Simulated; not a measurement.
**AlAsH4 (triplet): PBE, r2SCAN, B97M-V, PBE0, B3LYP, r2SCAN0 over vertical spin and charge gaps and displaced geometries, cc-pVDZ**

Aim: run AlAsH4 (triplet) with these functionals over vertical spin and charge gaps and displaced geometries, and hold them against the top wave-function level at the same points.

Method: cc-pVDZ, all electrons in the functionals; program: unnamed code, Gaussian basis.

The runs, in order: PBE, r2SCAN, B97M-V, PBE0, B3LYP, r2SCAN0, at charge 0, triplet; charge 0, singlet; charge 0, quintet; charge 1, doublet; charge 1, quartet; displaced geometry v1; displaced geometry v2 (not every functional at every point).

25 further runs of the same task are left out: 1 for a known fault of the program, 13 that didn't finish, 11 set aside as unsound or not needed.

## 1. The system

The geometry is a PBE0/def2-TZVP stationary point (not a proven minimum). No spin-orbit coupling is included. The filled d shell of As may be among the frozen orbitals whatever the setting's name suggests; the logs give the count.

6 atoms, charge 0, spin multiplicity 3.

Atoms are counted from 1 here; the program's logs count them from 0.

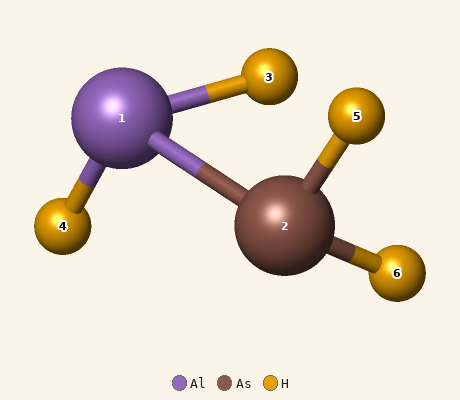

The structure; aluminium purple, arsenic brown, hydrogen amber; atoms are numbered from 1 in the order of the file.

As a file:

```xyz
6

Al    0.0581    0.0922    1.8816
As    0.0161   -0.0475   -0.6956
H    -1.0916    1.0870    1.2301
H    -0.4863   -1.2975    2.4480
H     0.2488    1.3775   -1.1552
H    -1.4209   -0.1042   -1.1853
```

No dispersion term is added; B97M-V holds VV10 nonlocal correlation. B3LYP takes the VWN-RPA correlation.

The geometry shown and the zero of energy belong to the point charge 0, triplet. The yardstick, UCCSDT(Q), and other wave-function levels (R restricted, U unrestricted, valence and pair active spaces) come from earlier runs.

## 2. PBE, charge 0, triplet

in.yaml

```yaml
crystal:
  periodic: [false, false, false]
  atoms:
    - {symbol: Al, position_ang: [0.058135, 0.092227, 1.881599]}
    - {symbol: As, position_ang: [0.016062, -0.047512, -0.695616]}
    - {symbol: H, position_ang: [-1.091638, 1.087023, 1.230058]}
    - {symbol: H, position_ang: [-0.486338, -1.297543, 2.448035]}
    - {symbol: H, position_ang: [0.248803, 1.377499, -1.155199]}
    - {symbol: H, position_ang: [-1.420944, -0.104175, -1.185263]}
basis:
  gaussian: {orbitals: cc-pVDZ}
magnetization: {spin_polarized: true, initial_magnetization: 2}
hamiltonian: {xc: {name: PBE}}
output: {orbitals: {seedname: orbitals}}
```

On the command line:

```bash
dft run in.yaml --threads 1 --pin off --events-out ev --progress --plain --max-ram 2393MiB
```

The program printed, cut to the lines that bear on the results:

```text
Functional definition: PBE
  name "PBE"
  cite "Perdew, Burke & Ernzerhof, Phys. Rev. Lett. 77, 3865 (1996) doi:10.1103/PhysRevLett.77.3865"
  parent pbe
[...]
852 factors; their error is unknown
[...]
mean field -67486.76412877 eV, -2480.0928375607 hartree, gradient 2.8e-5 eV, S^2 2.003081; 0 other end points of the search recorded, 0 dependent functions left out
reference -67486.76416669 eV, -2480.0928389541 hartree; 26, 24 occupied and 39, 41 virtual orbitals, 852 factors
Total energy: -67486.76416669 eV, -2480.0928389541 hartree
```

Wall time 2 s (1 thread of Arm Neoverse V2, shared host).

From the report: ⟨S²⟩ of the determinant 2.003 (pure triplet: 2.00).

## 3. PBE, charge 0, singlet

Changes to in.yaml since step 2:

```diff
@@ -11,3 +11,3 @@
   gaussian: {orbitals: cc-pVDZ}
-magnetization: {spin_polarized: true, initial_magnetization: 2}
+magnetization: {spin_polarized: true, initial_magnetization: 0}
 hamiltonian: {xc: {name: PBE}}
```

The command is unchanged.

The program printed, cut to the lines that bear on the results:

```text
Functional definition: PBE
  name "PBE"
  cite "Perdew, Burke & Ernzerhof, Phys. Rev. Lett. 77, 3865 (1996) doi:10.1103/PhysRevLett.77.3865"
  parent pbe
[...]
852 factors; their error is unknown
[...]
mean field -67486.74838896 eV, -2480.0922591332 hartree, gradient 1.9e-5 eV, S^2 0.812507; 8 other end points of the search recorded, 0 dependent functions left out
reference -67486.74842580 eV, -2480.0922604871 hartree; 25, 25 occupied and 40, 40 virtual orbitals, 852 factors
Total energy: -67486.74842580 eV, -2480.0922604871 hartree
```

Wall time 7.5 s (1 thread of Arm Neoverse V2, shared host).

From the report: ⟨S²⟩ of the determinant 0.813 (pure singlet: 0.00). The determinant is far from a pure spin state, so its energy mixes those of several spin states (harmless only where they are near-degenerate, as at dissociation).

From charge 0, triplet: +0.4 kcal/mol.

## 4. PBE, charge 0, quintet

Changes to in.yaml since step 3:

```diff
@@ -11,3 +11,3 @@
   gaussian: {orbitals: cc-pVDZ}
-magnetization: {spin_polarized: true, initial_magnetization: 0}
+magnetization: {spin_polarized: true, initial_magnetization: 4}
 hamiltonian: {xc: {name: PBE}}
```

The command is unchanged.

The program printed, cut to the lines that bear on the results:

```text
Functional definition: PBE
  name "PBE"
  cite "Perdew, Burke & Ernzerhof, Phys. Rev. Lett. 77, 3865 (1996) doi:10.1103/PhysRevLett.77.3865"
  parent pbe
[...]
852 factors; their error is unknown
[...]
mean field -67480.77031448 eV, -2479.8725689482 hartree, gradient 6.0e-6 eV, S^2 6.007341; 8 other end points of the search recorded, 0 dependent functions left out
reference -67480.77035563 eV, -2479.8725704603 hartree; 27, 23 occupied and 38, 42 virtual orbitals, 852 factors
Total energy: -67480.77035563 eV, -2479.8725704603 hartree
```

Run time: 8.5 s. Hardware: 1 thread of Arm Neoverse V2, shared host.

From the report: ⟨S²⟩ of the determinant 6.007 (pure quintet: 6.00).

From charge 0, triplet: +138.2 kcal/mol.

## 5. PBE, charge 1, doublet

Changes to in.yaml since step 4:

```diff
@@ -11,3 +11,4 @@
   gaussian: {orbitals: cc-pVDZ}
-magnetization: {spin_polarized: true, initial_magnetization: 4}
+total_charge: 1
+magnetization: {spin_polarized: true, initial_magnetization: 1}
 hamiltonian: {xc: {name: PBE}}
```

The command is unchanged.

The program printed, cut to the lines that bear on the results:

```text
Functional definition: PBE
  name "PBE"
  cite "Perdew, Burke & Ernzerhof, Phys. Rev. Lett. 77, 3865 (1996) doi:10.1103/PhysRevLett.77.3865"
  parent pbe
[...]
852 factors; their error is unknown
[...]
mean field -67479.36008655 eV, -2479.8207440275 hartree, gradient 5.2e-5 eV, S^2 0.753129; 1 other end points of the search recorded, 0 dependent functions left out
reference -67479.36012474 eV, -2479.8207454313 hartree; 25, 24 occupied and 40, 41 virtual orbitals, 852 factors
Total energy: -67479.36012474 eV, -2479.8207454313 hartree
```

Wall time 2.7 s (1 thread of Arm Neoverse V2, shared host).

From the report: ⟨S²⟩ of the determinant 0.753 (pure doublet: 0.75).

From charge 0, triplet: +170.7 kcal/mol.

## 6. PBE, charge 1, quartet

Changes to in.yaml since step 5:

```diff
@@ -12,3 +12,3 @@
 total_charge: 1
-magnetization: {spin_polarized: true, initial_magnetization: 1}
+magnetization: {spin_polarized: true, initial_magnetization: 3}
 hamiltonian: {xc: {name: PBE}}
```

Same command.

The program printed, cut to the lines that bear on the results:

```text
Functional definition: PBE
  name "PBE"
  cite "Perdew, Burke & Ernzerhof, Phys. Rev. Lett. 77, 3865 (1996) doi:10.1103/PhysRevLett.77.3865"
  parent pbe
[...]
852 factors; their error is unknown
[...]
mean field -67476.47937868 eV, -2479.7148799659 hartree, gradient 9.2e-6 eV, S^2 3.756756; 4 other end points of the search recorded, 0 dependent functions left out
reference -67476.47941881 eV, -2479.7148814408 hartree; 26, 23 occupied and 39, 42 virtual orbitals, 852 factors
Total energy: -67476.47941881 eV, -2479.7148814408 hartree
```

It took 4.8 s on 1 thread of Arm Neoverse V2, shared host.

From the report: ⟨S²⟩ of the determinant 3.757 (pure quartet: 3.75).

From charge 0, triplet: +237.2 kcal/mol.

## 7. PBE, displaced geometry v1

in.yaml

```yaml
crystal:
  periodic: [false, false, false]
  atoms:
    - {symbol: Al, position_ang: [0.060064, 0.103610, 1.891308]}
    - {symbol: As, position_ang: [0.017158, -0.052272, -0.697060]}
    - {symbol: H, position_ang: [-1.042578, 1.141573, 1.186001]}
    - {symbol: H, position_ang: [-0.540055, -1.305807, 2.433780]}
    - {symbol: H, position_ang: [0.152702, 1.385414, -1.220943]}
    - {symbol: H, position_ang: [-1.453334, -0.109278, -1.213823]}
basis:
  gaussian: {orbitals: cc-pVDZ}
magnetization: {spin_polarized: true, initial_magnetization: 2}
hamiltonian: {xc: {name: PBE}}
output: {orbitals: {seedname: orbitals}}
```

Same command.

The program printed, cut to the lines that bear on the results:

```text
Functional definition: PBE
  name "PBE"
  cite "Perdew, Burke & Ernzerhof, Phys. Rev. Lett. 77, 3865 (1996) doi:10.1103/PhysRevLett.77.3865"
  parent pbe
[...]
852 factors; their error is unknown
[...]
mean field -67486.76420251 eV, -2480.0928402706 hartree, gradient 3.5e-5 eV, S^2 2.003105; 0 other end points of the search recorded, 0 dependent functions left out
reference -67486.76424007 eV, -2480.0928416508 hartree; 26, 24 occupied and 39, 41 virtual orbitals, 852 factors
Total energy: -67486.76424007 eV, -2480.0928416508 hartree
```

It took 2.1 s on 1 thread of Arm Neoverse V2, shared host.

From the report: ⟨S²⟩ of the determinant 2.003 (pure triplet: 2.00).

From charge 0, triplet: 0.0 kcal/mol.

## 8. PBE, displaced geometry v2

in.yaml

```yaml
crystal:
  periodic: [false, false, false]
  atoms:
    - {symbol: Al, position_ang: [0.176418, 0.088969, 1.874527]}
    - {symbol: As, position_ang: [-0.030529, -0.042396, -0.691095]}
    - {symbol: H, position_ang: [-1.061609, 1.059715, 1.226399]}
    - {symbol: H, position_ang: [-0.373200, -1.380121, 2.462590]}
    - {symbol: H, position_ang: [0.258882, 1.275788, -1.243527]}
    - {symbol: H, position_ang: [-1.277335, -0.185623, -1.254625]}
basis:
  gaussian: {orbitals: cc-pVDZ}
magnetization: {spin_polarized: true, initial_magnetization: 2}
hamiltonian: {xc: {name: PBE}}
output: {orbitals: {seedname: orbitals}}
```

The command is unchanged.

The program printed, cut to the lines that bear on the results:

```text
Functional definition: PBE
  name "PBE"
  cite "Perdew, Burke & Ernzerhof, Phys. Rev. Lett. 77, 3865 (1996) doi:10.1103/PhysRevLett.77.3865"
  parent pbe
[...]
852 factors; their error is unknown
[...]
mean field -67486.37048447 eV, -2480.0783713996 hartree, gradient 4.1e-5 eV, S^2 2.003086; 0 other end points of the search recorded, 0 dependent functions left out
reference -67486.37052259 eV, -2480.0783728004 hartree; 26, 24 occupied and 39, 41 virtual orbitals, 852 factors
Total energy: -67486.37052259 eV, -2480.0783728004 hartree
```

Wall time 2 s (1 thread of Arm Neoverse V2, shared host).

From the report: ⟨S²⟩ of the determinant 2.003 (pure triplet: 2.00).

From charge 0, triplet: +9.1 kcal/mol.

## 9. r2SCAN, charge 0, triplet

in.yaml

```yaml
crystal:
  periodic: [false, false, false]
  atoms:
    - {symbol: Al, position_ang: [0.058135, 0.092227, 1.881599]}
    - {symbol: As, position_ang: [0.016062, -0.047512, -0.695616]}
    - {symbol: H, position_ang: [-1.091638, 1.087023, 1.230058]}
    - {symbol: H, position_ang: [-0.486338, -1.297543, 2.448035]}
    - {symbol: H, position_ang: [0.248803, 1.377499, -1.155199]}
    - {symbol: H, position_ang: [-1.420944, -0.104175, -1.185263]}
basis:
  gaussian: {orbitals: cc-pVDZ}
magnetization: {spin_polarized: true, initial_magnetization: 2}
hamiltonian: {xc: {name: r2SCAN}}
output: {forces: true}
```

The command is unchanged.

The program printed:

```text
Functional definition: r2SCAN
  name "r2SCAN"
  cite "Furness, Kaplan, Ning, Perdew & Sun, J. Phys. Chem. Lett. 11, 8208 (2020) doi:10.1021/acs.jpclett.0c02405"
  cite "Furness, Kaplan, Ning, Perdew & Sun, J. Phys. Chem. Lett. 11, 9248 (2020) doi:10.1021/acs.jpclett.0c03077"
  parent r2scan
  parameter k0 = 0.174
  parameter k1 = 0.065
  parameter a1 = 4.9479
  exchange = r2scan_x(k0 = k0, k1 = k1, a1 = a1)
  correlation = r2scan_c
852 factors; their error is unknown
mean field evaluation 1: about -67498.1077 eV, gradient 9.1e0 eV
mean field evaluation 2: about -67498.1770 eV, gradient 8.5e0 eV
mean field evaluation 4: about -67498.9372 eV, gradient 6.7e-1 eV
mean field evaluation 8: about -67498.9076 eV, gradient 7.9e-2 eV
mean field evaluation 16: about -67498.9077 eV, gradient 1.0e-4 eV
mean field -67498.90769809 eV, -2480.5391055018 hartree, gradient 2.1e-5 eV, S^2 2.007125; 0 other end points of the search recorded, 0 dependent functions left out
the calculation of the forces begins
reference -67498.90771230 eV, -2480.5391060240 hartree; 26, 24 occupied and 39, 41 virtual orbitals, 852 factors
Total energy: -67498.90771230 eV, -2480.5391060240 hartree
Atom 0 at     0.058135     0.092227     1.881599 Å, force     0.134044     0.003189     0.043819 eV/Å
Atom 1 at     0.016062    -0.047512    -0.695616 Å, force     0.098790    -0.083456     0.006762 eV/Å
Atom 2 at    -1.091638     1.087023     1.230058 Å, force    -0.103655     0.071799    -0.019818 eV/Å
Atom 3 at    -0.486338    -1.297543     2.448035 Å, force    -0.044792    -0.074994     0.046518 eV/Å
Atom 4 at     0.248803     1.377499    -1.155199 Å, force     0.003774     0.077348    -0.038931 eV/Å
Atom 5 at    -1.420944    -0.104175    -1.185263 Å, force    -0.088161     0.006114    -0.038350 eV/Å
Dipole moment:     0.006283     0.104433    -0.332826 e Å
```

Wall time 6 s (1 thread of Arm Neoverse V2, shared host).

From the report: ⟨S²⟩ of the determinant 2.007 (pure triplet: 2.00).

## 10. r2SCAN, charge 0, singlet

Changes to in.yaml since step 9:

```diff
@@ -11,4 +11,3 @@
   gaussian: {orbitals: cc-pVDZ}
-magnetization: {spin_polarized: true, initial_magnetization: 2}
+magnetization: {spin_polarized: true, initial_magnetization: 0}
 hamiltonian: {xc: {name: r2SCAN}}
-output: {forces: true}
```

Launched as before.

The program printed, cut to the lines that bear on the results:

```text
Functional definition: r2SCAN
  name "r2SCAN"
  cite "Furness, Kaplan, Ning, Perdew & Sun, J. Phys. Chem. Lett. 11, 8208 (2020) doi:10.1021/acs.jpclett.0c02405"
  cite "Furness, Kaplan, Ning, Perdew & Sun, J. Phys. Chem. Lett. 11, 9248 (2020) doi:10.1021/acs.jpclett.0c03077"
  parent r2scan
[...]
852 factors; their error is unknown
[...]
mean field -67498.84176381 eV, -2480.5366824617 hartree, gradient 1.6e-5 eV, S^2 0.918212; 6 other end points of the search recorded, 0 dependent functions left out
reference -67498.84177784 eV, -2480.5366829773 hartree; 25, 25 occupied and 40, 40 virtual orbitals, 852 factors
Total energy: -67498.84177784 eV, -2480.5366829773 hartree
```

It took 19 s on 1 thread of Arm Neoverse V2, shared host.

From the report: ⟨S²⟩ of the determinant 0.918 (pure singlet: 0.00). The determinant is far from a pure spin state, so its energy mixes those of several spin states (harmless only where they are near-degenerate, as at dissociation).

From charge 0, triplet: +1.5 kcal/mol.

## 11. r2SCAN, charge 0, quintet

Changes to in.yaml since step 10:

```diff
@@ -11,3 +11,4 @@
   gaussian: {orbitals: cc-pVDZ}
-magnetization: {spin_polarized: true, initial_magnetization: 0}
+magnetization: {spin_polarized: true, initial_magnetization: 4}
 hamiltonian: {xc: {name: r2SCAN}}
+output: {forces: true}
```

The command is unchanged.

The program printed:

```text
Functional definition: r2SCAN
  name "r2SCAN"
  cite "Furness, Kaplan, Ning, Perdew & Sun, J. Phys. Chem. Lett. 11, 8208 (2020) doi:10.1021/acs.jpclett.0c02405"
  cite "Furness, Kaplan, Ning, Perdew & Sun, J. Phys. Chem. Lett. 11, 9248 (2020) doi:10.1021/acs.jpclett.0c03077"
  parent r2scan
  parameter k0 = 0.174
  parameter k1 = 0.065
  parameter a1 = 4.9479
  exchange = r2scan_x(k0 = k0, k1 = k1, a1 = a1)
  correlation = r2scan_c
852 factors; their error is unknown
mean field evaluation 1: about -67490.6800 eV, gradient 1.2e1 eV
mean field evaluation 2: about -67477.3831 eV, gradient 3.5e1 eV
mean field evaluation 4: about -67492.5728 eV, gradient 4.6e0 eV
mean field evaluation 8: about -67492.9136 eV, gradient 5.7e-1 eV
mean field evaluation 16: about -67492.8875 eV, gradient 1.6e-2 eV
mean field evaluation 32: about -67490.8213 eV, gradient 5.9e0 eV
mean field evaluation 64: about -67492.3746 eV, gradient 2.1e0 eV
mean field -67492.88747998 eV, -2480.3178665671 hartree, gradient 7.4e-6 eV, S^2 6.018665; 8 other end points of the search recorded, 0 dependent functions left out
the calculation of the forces begins
reference -67492.88749449 eV, -2480.3178671002 hartree; 27, 23 occupied and 38, 42 virtual orbitals, 852 factors
Total energy: -67492.88749449 eV, -2480.3178671002 hartree
Atom 0 at     0.058135     0.092227     1.881599 Å, force     2.757160     1.079721     1.967165 eV/Å
Atom 1 at     0.016062    -0.047512    -0.695616 Å, force     0.254658    -0.680338    -1.146530 eV/Å
Atom 2 at    -1.091638     1.087023     1.230058 Å, force    -1.470371     0.666678    -0.218732 eV/Å
Atom 3 at    -0.486338    -1.297543     2.448035 Å, force    -1.036860    -1.297995     0.120961 eV/Å
Atom 4 at     0.248803     1.377499    -1.155199 Å, force    -0.021474     0.230099    -0.025038 eV/Å
Atom 5 at    -1.420944    -0.104175    -1.185263 Å, force    -0.483113     0.001835    -0.697825 eV/Å
Dipole moment:    -0.231868    -0.095696    -0.509658 e Å
```

It took 24 s on 1 thread of Arm Neoverse V2, shared host.

From the report: ⟨S²⟩ of the determinant 6.019 (pure quintet: 6.00).

From charge 0, triplet: +138.8 kcal/mol.

## 12. r2SCAN, charge 1, doublet

Changes to in.yaml since step 11:

```diff
@@ -11,4 +11,4 @@
   gaussian: {orbitals: cc-pVDZ}
-magnetization: {spin_polarized: true, initial_magnetization: 4}
+total_charge: 1
+magnetization: {spin_polarized: true, initial_magnetization: 1}
 hamiltonian: {xc: {name: r2SCAN}}
-output: {forces: true}
```

Launched as before.

The program printed, cut to the lines that bear on the results:

```text
Functional definition: r2SCAN
  name "r2SCAN"
  cite "Furness, Kaplan, Ning, Perdew & Sun, J. Phys. Chem. Lett. 11, 8208 (2020) doi:10.1021/acs.jpclett.0c02405"
  cite "Furness, Kaplan, Ning, Perdew & Sun, J. Phys. Chem. Lett. 11, 9248 (2020) doi:10.1021/acs.jpclett.0c03077"
  parent r2scan
[...]
852 factors; their error is unknown
[...]
mean field -67491.35815869 eV, -2480.2616650461 hartree, gradient 6.1e-5 eV, S^2 0.757337; 3 other end points of the search recorded, 0 dependent functions left out
reference -67491.35817293 eV, -2480.2616655694 hartree; 25, 24 occupied and 40, 41 virtual orbitals, 852 factors
Total energy: -67491.35817293 eV, -2480.2616655694 hartree
```

Run time: 8 s. Hardware: 1 thread of Arm Neoverse V2, shared host.

From the report: ⟨S²⟩ of the determinant 0.757 (pure doublet: 0.75).

From charge 0, triplet: +174.1 kcal/mol.

## 13. r2SCAN, charge 1, quartet

Changes to in.yaml since step 12:

```diff
@@ -12,3 +12,3 @@
 total_charge: 1
-magnetization: {spin_polarized: true, initial_magnetization: 1}
+magnetization: {spin_polarized: true, initial_magnetization: 3}
 hamiltonian: {xc: {name: r2SCAN}}
```

The command is unchanged.

The program printed, cut to the lines that bear on the results:

```text
Functional definition: r2SCAN
  name "r2SCAN"
  cite "Furness, Kaplan, Ning, Perdew & Sun, J. Phys. Chem. Lett. 11, 8208 (2020) doi:10.1021/acs.jpclett.0c02405"
  cite "Furness, Kaplan, Ning, Perdew & Sun, J. Phys. Chem. Lett. 11, 9248 (2020) doi:10.1021/acs.jpclett.0c03077"
  parent r2scan
[...]
852 factors; their error is unknown
[...]
mean field -67488.56331235 eV, -2480.1589563376 hartree, gradient 3.8e-5 eV, S^2 3.766590; 3 other end points of the search recorded, 0 dependent functions left out
reference -67488.56332654 eV, -2480.1589568591 hartree; 26, 23 occupied and 39, 42 virtual orbitals, 852 factors
Total energy: -67488.56332654 eV, -2480.1589568591 hartree
```

Wall time 8.5 s (1 thread of Arm Neoverse V2, shared host).

From the report: ⟨S²⟩ of the determinant 3.767 (pure quartet: 3.75).

From charge 0, triplet: +238.5 kcal/mol.

## 14. r2SCAN, displaced geometry v1

in.yaml

```yaml
crystal:
  periodic: [false, false, false]
  atoms:
    - {symbol: Al, position_ang: [0.060064, 0.103610, 1.891308]}
    - {symbol: As, position_ang: [0.017158, -0.052272, -0.697060]}
    - {symbol: H, position_ang: [-1.042578, 1.141573, 1.186001]}
    - {symbol: H, position_ang: [-0.540055, -1.305807, 2.433780]}
    - {symbol: H, position_ang: [0.152702, 1.385414, -1.220943]}
    - {symbol: H, position_ang: [-1.453334, -0.109278, -1.213823]}
basis:
  gaussian: {orbitals: cc-pVDZ}
magnetization: {spin_polarized: true, initial_magnetization: 2}
hamiltonian: {xc: {name: r2SCAN}}
```

Launched as before.

The program printed, cut to the lines that bear on the results:

```text
Functional definition: r2SCAN
  name "r2SCAN"
  cite "Furness, Kaplan, Ning, Perdew & Sun, J. Phys. Chem. Lett. 11, 8208 (2020) doi:10.1021/acs.jpclett.0c02405"
  cite "Furness, Kaplan, Ning, Perdew & Sun, J. Phys. Chem. Lett. 11, 9248 (2020) doi:10.1021/acs.jpclett.0c03077"
  parent r2scan
[...]
852 factors; their error is unknown
[...]
mean field -67498.88016439 eV, -2480.5380936573 hartree, gradient 2.3e-5 eV, S^2 2.007170; 0 other end points of the search recorded, 0 dependent functions left out
reference -67498.88017846 eV, -2480.5380941742 hartree; 26, 24 occupied and 39, 41 virtual orbitals, 852 factors
Total energy: -67498.88017846 eV, -2480.5380941742 hartree
```

It took 6 s on 1 thread of Arm Neoverse V2, shared host.

From the report: ⟨S²⟩ of the determinant 2.007 (pure triplet: 2.00).

From charge 0, triplet: +0.6 kcal/mol.

## 15. r2SCAN, displaced geometry v2

in.yaml

```yaml
crystal:
  periodic: [false, false, false]
  atoms:
    - {symbol: Al, position_ang: [0.176418, 0.088969, 1.874527]}
    - {symbol: As, position_ang: [-0.030529, -0.042396, -0.691095]}
    - {symbol: H, position_ang: [-1.061609, 1.059715, 1.226399]}
    - {symbol: H, position_ang: [-0.373200, -1.380121, 2.462590]}
    - {symbol: H, position_ang: [0.258882, 1.275788, -1.243527]}
    - {symbol: H, position_ang: [-1.277335, -0.185623, -1.254625]}
basis:
  gaussian: {orbitals: cc-pVDZ}
magnetization: {spin_polarized: true, initial_magnetization: 2}
hamiltonian: {xc: {name: r2SCAN}}
```

Same command.

The program printed, cut to the lines that bear on the results:

```text
Functional definition: r2SCAN
  name "r2SCAN"
  cite "Furness, Kaplan, Ning, Perdew & Sun, J. Phys. Chem. Lett. 11, 8208 (2020) doi:10.1021/acs.jpclett.0c02405"
  cite "Furness, Kaplan, Ning, Perdew & Sun, J. Phys. Chem. Lett. 11, 9248 (2020) doi:10.1021/acs.jpclett.0c03077"
  parent r2scan
[...]
852 factors; their error is unknown
[...]
mean field -67498.55635763 eV, -2480.5261939782 hartree, gradient 4.9e-5 eV, S^2 2.007201; 0 other end points of the search recorded, 0 dependent functions left out
reference -67498.55637184 eV, -2480.5261945005 hartree; 26, 24 occupied and 39, 41 virtual orbitals, 852 factors
Total energy: -67498.55637184 eV, -2480.5261945005 hartree
```

Run time: 5.5 s. Hardware: 1 thread of Arm Neoverse V2, shared host.

From the report: ⟨S²⟩ of the determinant 2.007 (pure triplet: 2.00).

From charge 0, triplet: +8.1 kcal/mol.

(Part 1 of 3 ends here.)
